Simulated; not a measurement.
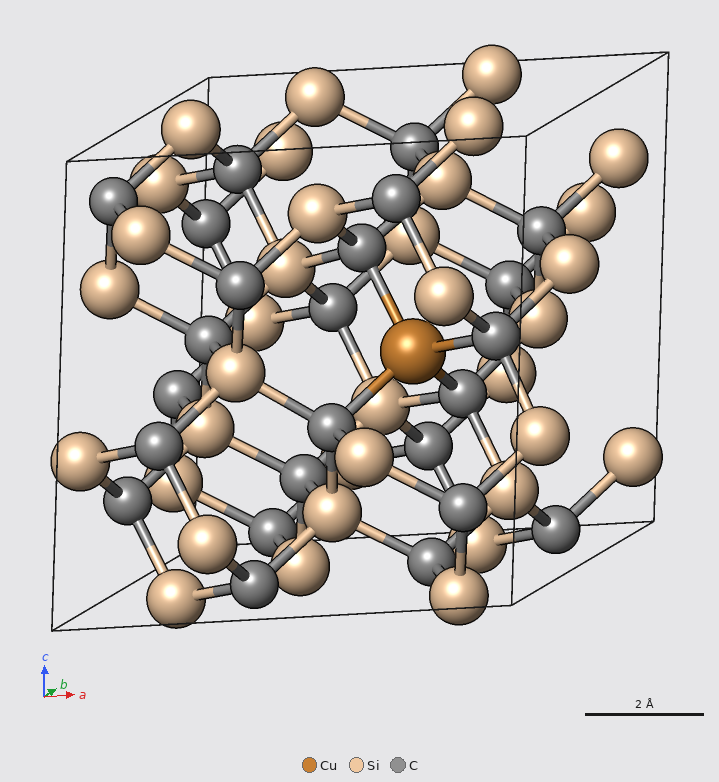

**Figure 1.** The starting structure (ball-and-stick view of the cell of the calculation, seen slightly off an axis).

**CuSi₂₃C₂₄ (charge +1): geometry relaxation (part 1 of 3)**

System: CuSi₂₃C₂₄ (defect cell, 48 atoms in the cell, total charge +1).
Method: DFT PBE, scalar-relativistic, plane waves, PAW, spin-polarised.

The structure derives from a Materials Project entry. It belongs to a series of runs on one base structure; here: Cu on a Si site (b), charge +1, atoms relaxed at the host's cell, started again with a moment of 4 μB.

### The input
```yaml
crystal:
  lattice:
    - [-6.1838730361, 0.0, -5.0742922873]
    - [3.0919365181, 5.3553911431, -5.0742922873]
    - [3.0919365181, -5.3553911431, -5.0742922873]
  atoms:
    - { symbol: Cu, position: [0.6664381363, 0.333104803, 0.4997714697], spin: 4.0 }
    - { symbol: Si, position: [0.3331615331, -0.0001718003, 0.1664948664] }
    - { symbol: Si, position: [0.5004957615, 0.1642092861, 0.8329079507] }
    - { symbol: Si, position: [-0.0004253826, 0.1671624282, 0.3308759528] }
    - { symbol: Si, position: [0.4975426195, 0.6662412841, 0.3338290949] }
    - { symbol: Si, position: [0.1669282245, 0.3338947319, -0.0002669676] }
    - { symbol: Si, position: [0.8318656431, -0.0013879325, 0.6680483271] }
    - { symbol: Si, position: [0.6672280652, 0.8330663657, 0.0002615578] }
    - { symbol: Si, position: [0.3319454009, 0.5013816604, 0.6651989764] }
    - { symbol: Si, position: [0.1663996991, 0.8335948911, 0.5005613986] }
    - { symbol: Si, position: [0.8347149938, 0.4985323098, 0.1652787342] }
    - { symbol: Si, position: [-4.0717e-06, 0.666662595, 0.8333292616] }
    - { symbol: Si, position: [0.3317620361, 0.1672026551, 0.5023045413] }
    - { symbol: Si, position: [0.0007481759, 0.8332787178, 0.1668919219] }
    - { symbol: Si, position: [0.1666120511, 0.0002252552, 0.8340815092] }
    - { symbol: Si, position: [0.668971208, -0.0015712973, 0.3338693218] }
    - { symbol: Si, position: [0.1668344811, 0.5003496324, 0.3332116907] }
    - { symbol: Si, position: [0.8336829657, 0.1665450241, 0.0001678144] }
    - { symbol: Si, position: [0.4998783574, 0.8335011478, 0.6670162991] }
    - { symbol: Si, position: [0.3335585885, 0.6674148426, -5.46156e-05] }
    - { symbol: Si, position: [0.0011584781, 0.3337455432, 0.6679224903] }
    - { symbol: Si, position: [0.834589157, 0.6678251448, 0.5004122099] }
    - { symbol: Si, position: [0.5005359885, 0.3356378747, 0.1650953694] }
    - { symbol: Si, position: [0.6670788765, 0.5012558237, 0.8344918115] }
    - { symbol: C, position: [0.5347117307, 0.2013783974, 0.368045064] }
    - { symbol: C, position: [0.2083718741, 0.8750385407, 0.0417052074] }
    - { symbol: C, position: [0.3743307795, 0.0409468023, 0.7085705232] }
    - { symbol: C, position: [0.8752371899, 0.0409974462, 0.207613469] }
    - { symbol: C, position: [0.3742801357, 0.5419038565, 0.2076641129] }
    - { symbol: C, position: [0.041696917, 0.2080810431, 0.8756719408] }
    - { symbol: C, position: [0.7079388448, 0.8746193068, 0.5423130795] }
    - { symbol: C, position: [0.5414143765, 0.7090052741, 0.8750302504] }
    - { symbol: C, position: [0.2079526401, 0.3756464128, 0.5412721781] }
    - { symbol: C, position: [0.0423386074, 0.7083635837, 0.3747477098] }
    - { symbol: C, position: [0.7089797461, 0.3746055115, 0.0412859735] }
    - { symbol: C, position: [0.8748087828, 0.5414754495, 0.7081421162] }
    - { symbol: C, position: [0.5344358192, 0.3772449213, 0.7196747771] }
    - { symbol: C, position: [0.2080525877, 0.0413351536, 0.3749267569] }
    - { symbol: C, position: [0.3746684869, 0.2082600902, 0.041385921] }
    - { symbol: C, position: [0.8863414437, 0.2011024858, 0.543911588] }
    - { symbol: C, position: [0.3744568496, 0.7088927883, 0.5417008497] }
    - { symbol: C, position: [0.0422261216, 0.375034183, 0.2077901829] }
    - { symbol: C, position: [0.7083675163, 0.0411235163, 0.875559455] }
    - { symbol: C, position: [0.5415934235, 0.8747192543, 0.2080018203] }
    - { symbol: C, position: [0.2080707019, 0.5422033121, 0.8752428716] }
    - { symbol: C, position: [0.0419095382, 0.8747373686, 0.7088699787] }
    - { symbol: C, position: [0.7105782547, 0.5530081104, 0.3677691525] }
    - { symbol: C, position: [0.8755366454, 0.7085762049, 0.0414040353] }
  host:
    lattice:
      - [3.0919365181, 0.0, 0.0]
      - [-1.545968259, 2.6776955715, 0.0]
      - [0.0, 0.0, 5.0742922873]
    atoms:
      - { symbol: Si, position: [0.3333333333, 0.6666666667, 0.4995817071] }
      - { symbol: Si, position: [0.6666666667, 0.3333333333, 0.9995817071] }
      - { symbol: C, position: [0.3333333333, 0.6666666667, 0.8754182929] }
      - { symbol: C, position: [0.6666666667, 0.3333333333, 0.3754182929] }
total_charge: 1
basis:
  ecutwfc: 420
  xc_grid: 2
kpoints:
  mp_grid: { grid: [2, 2, 2], shift: [0.5, 0.5, 0.5] }
hamiltonian:
  xc: pbe
scf:
  occupations: { method: gaussian, width: 0.01 }
output:
  forces: true
  stress: false
  eigenvalues: true
  populations: true
  charged_corrections:
    defect_position: [0.6668061, 0.33347276, 0.50013943]
    epsilon: [[10.2135, 0.0, 0.0], [0.0, 10.2135, 0.0], [0.0, 0.0, 11.3833]]
  write_density: true
  write_potential: true
  elf: true
  volumetric_format: npy
magnetization:
  spin_polarized: true
relax:
  adjacent_minimum: "off"
  f_tol: 0.025
  max_steps: 45
```

Run on 4 threads of AMD EPYC (Zen 4), 64 GiB of memory available, shared host.

Launched with:
```bash
dft run input.yaml --threads 4 --pin off --max-ram 6144MiB --backend cpu --events-out ev --progress --plain --runs-dir out
```

### Output
```
Engine: dft, x86_64-unknown-linux-gnu
Pseudopotentials: kind: paw
Pseudopotential: Cu, paw, valence charge 19, recommended cutoff 420 eV (normal), Cu.paw
Pseudopotential: Si, paw, valence charge 4, recommended cutoff 420 eV (normal), Si.paw
Pseudopotential: C, paw, valence charge 4, recommended cutoff 420 eV (normal), C.paw
Functional definition: PBE
  parameter kappa = 0.804
  parameter beta = 0.06672455060314922
  exchange = pbe_x(kappa = kappa, mu = beta*pi^2/3)
  correlation = pbe_c(beta = beta)
Crystal: 48 atoms, lattice volume = 504.137 Å³
Basis set: ecut = 420 eV, 9815 PW (Γ), exchange–correlation on 108×108×108 points (8 copies of the dense FFT grid, shifted against one another)
Bands: 153, of which v1, the nominal top of the filled ones, is band 103 counted from 1 (102 counted from 0)
Symmetry: 3 space group operations
Space group: R3 (ITA 146), of the structure as read, at distance tolerance 8.0e-5 Å
Magnetic group: BNS 146.10 (UNI 1240), of the structure as read, at distance tolerance 8.0e-5 Å
k-points: 2 of 8 (time reversal used)
Non-local potential: Cu, projectors of the file, l = 0: 3, l = 1: 2, l = 2: 3, l = 3: 1
Non-local potential: Si, projectors of the file, l = 0: 2, l = 1: 2, l = 2: 2
Non-local potential: C, projectors of the file, l = 0: 2, l = 1: 2, l = 2: 1
PAW form: soft (Blöchl's): semilocal exchange-correlation on the pseudo side does not see the compensation charge
PAW one-centre angular grid: Cu, 590 points (default); XC on 64 Gauss nodes
PAW one-centre angular grid: Si, 110 points (default); XC on 64 Gauss nodes
PAW one-centre angular grid: C, 110 points (default); XC on 64 Gauss nodes
Initial density: superposition of atomic densities (chi_scale 0.1, normalization cell)
Starting moments: Σ|m| = 4 μB on 1 of 48 sites
Initial wavefunctions: pseudopotential atomic-orbital guess
Functional: x = pbe(κ = 0.804, μ = 0.2195149727645171), c = pbe(β = 0.06672455060314922)
SCF iter   1: F=—  HF=-27335.934867 eV  |F-HF|=—  |Δ(HF+E_count)|=         —  Δρ=1.16e-1 (↑1.16e-1 ↓1.09e-1)  dr2=2.77e2  dr2_m=1.70e-1  M=4.000 μB ∫|m|=4.041 μB  β_m=0.30  ethr=3.10e-3  ⟨swp⟩=6.0  Hψ=2757  notcnv=0  defer=47
preconditioner: auto → Resta (q_TF=auto, 2.350 Å⁻¹)  ε∞=4.5  [insulator: Δε(μ)=0.026 eV  Ē_g=12.496 eV  σ=0.010 eV  W_gap=0.70  n_scr=98 (ndim 8)  ℏωp=23.3 eV  f_vac=0.000  D(μ)=43.41/eV (n_scr^D=516)  ε∞_Penn≈4.5]
spin=Collinear: Resta preconditioning applied to the charge; magnetization (m = ρ↑ − ρ↓) channel mixes plain (no charge-response kernel on spin).
SCF iter   2: F=—  HF=-27305.697244 eV  |F-HF|=—  |Δ(HF+E_count)|=    3.02e1  Δρ=1.42e-1 (↑4.96e-2 ↓1.42e-1)  dr2=7.57e1  dr2_m=3.20e1  M=0.000 μB ∫|m|=0.448 μB  β_m=0.30  ethr=3.10e-3  ⟨swp⟩=4.0  Hψ=1836  notcnv=0  defer=176
SCF iter   3: F=—  HF=-27288.690213 eV  |F-HF|=—  |Δ(HF+E_count)|=    1.70e1  Δρ=5.10e-2 (↑5.10e-2 ↓4.33e-2)  dr2=1.77e1  dr2_m=6.77e0  M=2.000 μB ∫|m|=2.022 μB  β_m=0.30  ethr=3.10e-3  ⟨swp⟩=4.0  Hψ=1383  notcnv=0  defer=164
SCF iter   4: F=—  HF=-27285.116071 eV  |F-HF|=—  |Δ(HF+E_count)|=    3.57e0  Δρ=3.92e-2 (↑3.92e-2 ↓2.25e-2)  dr2=2.70e0  dr2_m=3.71e0  M=2.000 μB ∫|m|=2.046 μB  β_m=0.30  ethr=3.10e-3  ⟨swp⟩=2.0  Hψ=1092  notcnv=0  defer=176
SCF iter   5: F=—  HF=-27285.375522 eV  |F-HF|=—  |Δ(HF+E_count)|=   2.59e-1  Δρ=4.49e-2 (↑1.94e-2 ↓4.49e-2)  dr2=3.80e0  dr2_m=4.51e0  M=1.988 μB ∫|m|=2.001 μB  β_m=0.30  ethr=1.31e-3  ⟨swp⟩=2.5  Hψ=876  notcnv=0  defer=176
SCF iter   6: F=—  HF=-27285.424162 eV  |F-HF|=—  |Δ(HF+E_count)|=   4.86e-2  Δρ=2.51e-2 (↑2.51e-2 ↓3.10e-3)  dr2=2.39e0  dr2_m=8.38e-1  M=2.000 μB ∫|m|=2.030 μB  β_m=0.30  ethr=1.31e-3  ⟨swp⟩=2.8  Hψ=1173  notcnv=0  defer=164
SCF iter   7: F=—  HF=-27285.311937 eV  |F-HF|=—  |Δ(HF+E_count)|=   1.12e-1  Δρ=1.80e-2 (↑1.36e-2 ↓1.80e-2)  dr2=9.60e-2  dr2_m=1.15e0  M=2.000 μB ∫|m|=2.025 μB  β_m=0.30  ethr=1.16e-3  ⟨swp⟩=2.0  Hψ=741  notcnv=0  defer=164
SCF iter   8: F=—  HF=-27285.374831 eV  |F-HF|=—  |Δ(HF+E_count)|=   6.29e-2  Δρ=1.17e-2 (↑1.08e-2 ↓1.17e-2)  dr2=1.32e-2  dr2_m=5.82e-1  M=2.000 μB ∫|m|=2.033 μB  β_m=0.30  ethr=4.66e-5  ⟨swp⟩=2.0  Hψ=870  notcnv=0  defer=176
Mixer restart at iter 8: flushing history
spin-set hold released at iteration 8 (site moments contracting): the magnetisation degrees of freedom join the quasi-Newton model from the next iteration; the mixer history was flushed
SCF iter   9: F=—  HF=-27285.411732 eV  |F-HF|=—  |Δ(HF+E_count)|=   3.69e-2  Δρ=8.68e-3 (↑8.68e-3 ↓7.92e-3)  dr2=3.03e-3  dr2_m=3.18e-1  M=2.000 μB ∫|m|=2.034 μB  β_m=0.65  ethr=6.39e-6  ⟨swp⟩=2.0  Hψ=793  notcnv=0  defer=176
SCF iter  10: F=—  HF=-27285.593874 eV  |F-HF|=—  |Δ(HF+E_count)|=   1.82e-1  Δρ=1.14e-2 (↑4.56e-3 ↓1.14e-2)  dr2=1.07e0  dr2_m=6.20e-2  M=2.000 μB ∫|m|=2.057 μB  β_m=0.36  ethr=1.47e-6  ⟨swp⟩=3.8  Hψ=1242  notcnv=0  defer=176  recentre
SCF iter  11: F=—  HF=-27285.464500 eV  |F-HF|=—  |Δ(HF+E_count)|=   1.29e-1  Δρ=1.44e-3 (↑1.44e-3 ↓1.19e-3)  dr2=8.86e-4  dr2_m=7.84e-3  M=2.000 μB ∫|m|=2.047 μB  β_m=0.45  ethr=1.47e-6  ⟨swp⟩=4.2  Hψ=1411  notcnv=0  defer=176
SCF iter  12: F=—  HF=-27285.466626 eV  |F-HF|=—  |Δ(HF+E_count)|=   2.13e-3  Δρ=2.87e-4 (↑1.47e-4 ↓2.87e-4)  dr2=5.33e-4  dr2_m=1.34e-4  M=2.000 μB ∫|m|=2.051 μB  β_m=0.55  ethr=4.30e-7  ⟨swp⟩=2.0  Hψ=844  notcnv=0  defer=176
SCF iter  13: F=—  HF=-27285.466739 eV  |F-HF|=—  |Δ(HF+E_count)|=   1.13e-4  Δρ=1.29e-4 (↑1.29e-4 ↓1.07e-4)  dr2=1.69e-4  dr2_m=3.72e-5  M=2.000 μB ∫|m|=2.054 μB  β_m=0.65  ethr=2.59e-7  ⟨swp⟩=2.2  Hψ=702  notcnv=0  defer=176
SCF iter  14: F=—  HF=-27285.466780 eV  |F-HF|=—  |Δ(HF+E_count)|=   4.09e-5  Δρ=4.24e-5 (↑1.95e-5 ↓4.24e-5)  dr2=1.46e-5  dr2_m=1.91e-6  M=2.000 μB ∫|m|=2.055 μB  β_m=0.79  ethr=7.58e-9  ⟨swp⟩=18.5  Hψ=6127  notcnv=0
SCF iter  15: F=—  HF=-27285.466783 eV  |F-HF|=—  |Δ(HF+E_count)|=   3.29e-6  Δρ=3.87e-5 (↑2.46e-5 ↓3.87e-5)  dr2=1.35e-5  dr2_m=6.03e-7  M=2.000 μB ∫|m|=2.056 μB  β_m=0.72  ethr=7.10e-9  ⟨swp⟩=10.2  Hψ=3913  notcnv=0
SCF iter  16: F=-27285.466781 eV  HF=-27285.466782 eV  |F-HF|=8.59e-7  |Δ(HF+E_count)|=   1.19e-6  Δρ=1.14e-5 (↑7.36e-6 ↓1.14e-5)  dr2=1.12e-6  dr2_m=1.54e-7  M=2.000 μB ∫|m|=2.056 μB  ethr=6.58e-9  ⟨swp⟩=10.0  Hψ=3935  notcnv=0
SCF 1 converged in 16 iterations: F = -27285.466781 eV  dr2 = 1.12e-6
  greatest PAW one-centre occupation: 1.000 electrons in one spin orbital (limit 2), on the Cu atom at site 0 (counted from 0), in its partial waves of l = 0
relax step   1: F+E_penalty+E_count = -27285.46678086 eV  Δ(F+E_penalty+E_count) = +0.000e0 eV  max|allowed force component| = 1.725e-2 eV/Å  Δτ_max = 0.0000 Å  (16 SCF iters, dr2 threshold 1.56e-5 eV, accepted)
Initial density: handed on by an earlier stage of this run
Starting moments: Σ|m| = 4 μB on 1 of 48 sites; this step starts from the density that it was given
Initial wavefunctions: those handed on with the density
iter 1 solved again at ethr=5.50e-10 eV; its pass at ethr=3.10e-3 eV (dr2=1.13e-6 eV) is discarded
SCF iter   1: F=—  HF=-27285.466782 eV  |F-HF|=—  |Δ(HF+E_count)|=         —  Δρ=1.14e-5 (↑7.36e-6 ↓1.14e-5)  dr2=1.13e-6  dr2_m=1.54e-7  M=2.000 μB ∫|m|=2.056 μB  β_m=0.30  ethr=5.50e-10  ⟨swp⟩=1.0  Hψ=1440  notcnv=0
preconditioner: auto → Resta (q_TF=auto, 2.350 Å⁻¹)  ε∞=5.0  [insulator: Δε(μ)=0.028 eV  Ē_g=11.632 eV  σ=0.010 eV  W_gap=0.67  n_scr=98 (ndim 8)  ℏωp=23.3 eV  f_vac=0.000  D(μ)=38.66/eV (n_scr^D=426)  ε∞_Penn≈5.0]
spin=Collinear: Resta preconditioning applied to the charge; magnetization (m = ρ↑ − ρ↓) channel mixes plain (no charge-response kernel on spin).
SCF iter   2: F=—  HF=-27285.466782 eV  |F-HF|=—  |Δ(HF+E_count)|=   1.15e-8  Δρ=5.70e-6 (↑5.65e-6 ↓5.70e-6)  dr2=4.36e-7  dr2_m=2.16e-8  M=2.000 μB ∫|m|=2.056 μB  β_m=0.26  ethr=5.47e-10  ⟨swp⟩=2.0  Hψ=847  notcnv=0
SCF iter   3: F=—  HF=-27285.466782 eV  |F-HF|=—  |Δ(HF+E_count)|=   4.86e-8  Δρ=4.75e-6 (↑3.16e-6 ↓4.75e-6)  dr2=1.31e-7  dr2_m=4.44e-8  M=2.000 μB ∫|m|=2.056 μB  β_m=0.35  ethr=2.12e-10  ⟨swp⟩=2.0  Hψ=839  notcnv=0
iter 4 did not close the SCF: its close was put off for a magnetic moment that had not settled (scf_convergence_deferred on its scf_iter line)
SCF iter   4: F=-27285.466782 eV  HF=-27285.466782 eV  |F-HF|=2.72e-8  |Δ(HF+E_count)|=   2.72e-8  Δρ=3.03e-6 (↑3.03e-6 ↓2.22e-6)  dr2=6.47e-8  dr2_m=2.06e-8  M=2.000 μB ∫|m|=2.056 μB  β_m=0.35  ethr=4.85e-11  ⟨swp⟩=7.0  Hψ=2824  notcnv=0
iter 5 did not close the SCF: its close was put off for a magnetic moment that had not settled (scf_convergence_deferred on its scf_iter line)
SCF iter   5: F=-27285.466782 eV  HF=-27285.466782 eV  |F-HF|=8.80e-10  |Δ(HF+E_count)|=   1.31e-8  Δρ=1.14e-6 (↑1.14e-6 ↓5.43e-7)  dr2=4.47e-9  dr2_m=2.77e-9  M=2.000 μB ∫|m|=2.056 μB  β_m=0.62  ethr=3.14e-11  ⟨swp⟩=5.8  Hψ=2987  notcnv=0
SCF iter   6: F=-27285.466782 eV  HF=-27285.466782 eV  |F-HF|=5.97e-9  |Δ(HF+E_count)|=   4.63e-9  Δρ=8.37e-7 (↑7.25e-7 ↓8.37e-7)  dr2=7.18e-9  dr2_m=9.04e-10  M=2.000 μB ∫|m|=2.056 μB  ethr=2.17e-12  ⟨swp⟩=5.0  Hψ=2717  notcnv=0
SCF 2 converged in 6 iterations: F = -27285.466782 eV  dr2 = 7.18e-9
relax step   2: F+E_penalty+E_count = -27285.46678172 eV  Δ(F+E_penalty+E_count) = -8.614e-7 eV  max|allowed force component| = 1.727e-2 eV/Å  Δτ_max = 0.0000 Å  (6 SCF iters, accepted)
```

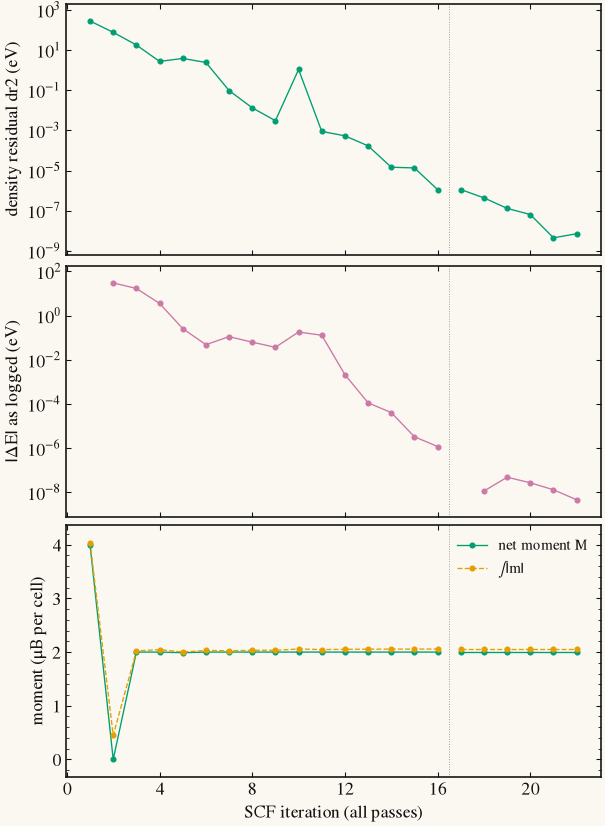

**Figure 2.** Convergence of the self-consistent field: density residual dr2, size of the energy change and magnetic moment against the SCF iteration. The dotted lines part the SCF passes of the relaxation: geometry steps, rejected trials and re-solves on a re-selected basis. The passes take 16 and 6 iterations. The net moment goes from 4.0 to 2.0 μB per cell, with excursions between 0.0 and 4.0 on the way.

```
SCF converged after 6 iterations
Magnetization: 2.0000 μB (104.0000 up, 102.0000 down)
Absolute magnetization: 2.0584 μB (∫|ρ↑−ρ↓|, with the PAW one-centre terms)
Spin contamination: 0.0380 ħ² per cell (⟨S²⟩ above its minimum at these occupations)
```

The PBE relaxation behind this (48 atoms in its input) needed 33 s of wall time on 4 threads of AMD EPYC 9R14 (Zen 4). The machine was shared, and the program was a development build.
